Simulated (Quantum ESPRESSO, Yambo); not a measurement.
KF (Carobbiite), treated twice.

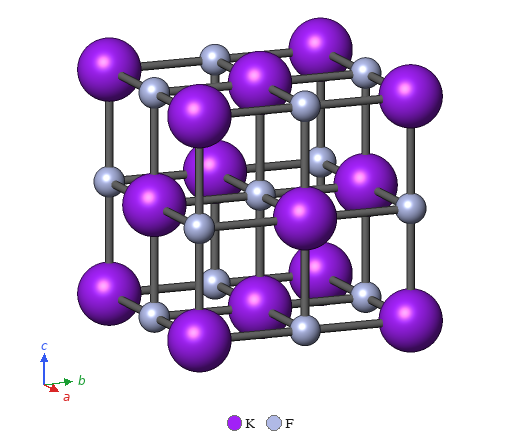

The structure (potassium purple, fluorine light blue). Some periodic images of atoms are drawn too.

Symmetry: Fm-3m, No. 225, cubic system. The conventional cell has a = 5.344 Å, b = 5.344 Å, c = 5.344 Å, α = 90.00°, β = 90.00°, γ = 90.00°. Nearest to K lie 6 F at 2.67 Å. F has 6 K at 2.67 Å nearest. Farther neighbours and most contacts between anions are not listed.

```xyz
2
Lattice="0.0000 2.6719 2.6719 2.6719 0.0000 2.6719 2.6719 2.6719 0.0000" Properties=species:S:1:pos:R:3 pbc="T T T"
K     0.0000    0.0000    0.0000
F     2.6719    2.6719    2.6719
```

The cell and positions come from the Crystallography Open Database and are kept as given unless a step says otherwise.

The first (Yambo, G0W0 on PBE, norm-conserving files, 4×4×4 mesh, 167 bands, screening to 210.9 eV, Godby-Needs plasmon pole) moved the gap on the mesh from 6.20 eV to 9.61 eV.

What gap does the second give (Yambo, evGW on PBE, norm-conserving files, 4×4×4 mesh, 167 bands, screening to 210.9 eV, Godby-Needs plasmon pole, carried to self-consistency)?

11.22 eV, that is +1.61 eV from the first. Updating W too weakens the screening and widens the gap further.

The 4×4×4 mesh is coarse for this cell, which bears on the long-range parts of exchange and screening.

Wall times in the study that this comes from, which may hold more runs than are used here (PBE, KF, 2 atoms, cutoff 72 Ry), all on 8 MPI ranks of Arm Neoverse V1, shared host:

| program | run | k-mesh | bands | runs | wall time |
| --- | --- | --- | --- | --- | --- |
| Quantum ESPRESSO's pw.x | SCF | 6×6×6 | – | 1 | 2.5 s |
| Quantum ESPRESSO's pw.x | states at fixed density | 4×4×4 | 167 | 1 | 6.3 s |

Each time is that of one step. Some steps read the files of earlier runs, which need not all be listed here.

[Paths, hosts, dates, memory and timing lines, banners, echoed tables and standing remarks are left out of the program output.]

[Logs are printed without paths, hosts, clocks, repeated set-up lines and the standing remarks that a program may print on its own settings, such as how far it seeks lower states.]

[Runs of the session that timed out or met a known fault of the program may be left out.]

[Hosts, paths, dates, database ids (printed as entryN), source tags and the programs' standing remarks are cut or masked in the printed files.]

[This study's Quantum ESPRESSO runs used version 7.5.]
